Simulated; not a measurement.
# Lattice vibrations of AlAs along high-symmetry lines

AlAs in the cubic space group F4̄3m, a = 5.636 Å. Frequencies computed with LDA in Quantum ESPRESSO and phonopy from the forces in 3 × 3 × 3 supercells with displaced atoms (a plane-wave cutoff of 544 eV and 6 × 6 × 6 k-points for the unit cell), at the computed lattice constants. The density of states beside it is slightly smoothed.

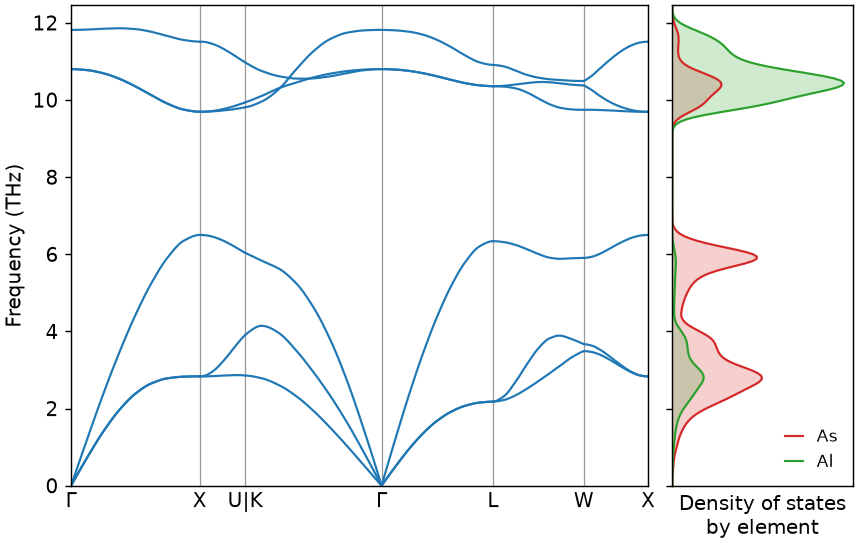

The highest frequency on these lines is 11.86 THz, between Γ and X, about 38 % of the way from Γ. Between 6.50 and 9.70 THz there are no modes; this gap parts the acoustic from the optical branches. As has most of the kinetic energy under the gap (about 80 %), Al over it (about 80 %). The density of states peaks near 10.43 THz; half of all modes lie below 6.51 THz. Along Γ–X, for example, the two lowest branches coincide: they are the transverse acoustic pair, which reaches 2.83 THz at X. The zero-point energy comes to 44.1 meV per atom. Close to Γ the long-range electric field of the longitudinal optical vibrations matters: towards X the highest mode starts at 11.82 THz, while without that field no zone-centre mode would lie above 10.80 THz.

Wall times in the study that this comes from, which may hold more runs than are used here (LDA, AlAs, cutoff 40 Ry), on shared hosts:

| program | run | atoms | k-mesh | supercell | hardware | runs | wall time |
| --- | --- | --- | --- | --- | --- | --- | --- |
| Quantum ESPRESSO's pw.x | SCF | 2 | 6×6×6 | – | 4 MPI ranks of Arm Neoverse V2 | 1 | 1.6 s |
| Quantum ESPRESSO's pw.x | cell relaxation | 2 | 8×8×8 | – | 4 MPI ranks of Arm Neoverse V2 | 1 | 7.9 s |
| Quantum ESPRESSO's pw.x | SCF | 2 | 8×8×8 | – | 4 MPI ranks of Arm Neoverse V2 | 1 | 2.3 s |
| Quantum ESPRESSO's ph.x | phonons by linear response | 2 | 8×8×8 | – | 4 MPI ranks of Arm Neoverse V2 | 1 | 22 s |
| Quantum ESPRESSO's pw.x | SCF | 54 in the unit cell | 2×2×2 | 3×3×3 | 2 MPI ranks of Arm Neoverse V2 | 2 | 21 to 22 min each |

Each time is that of one step. Some steps read the files of earlier runs, which need not all be listed here.

[This study's Quantum ESPRESSO runs used version 7.5.]
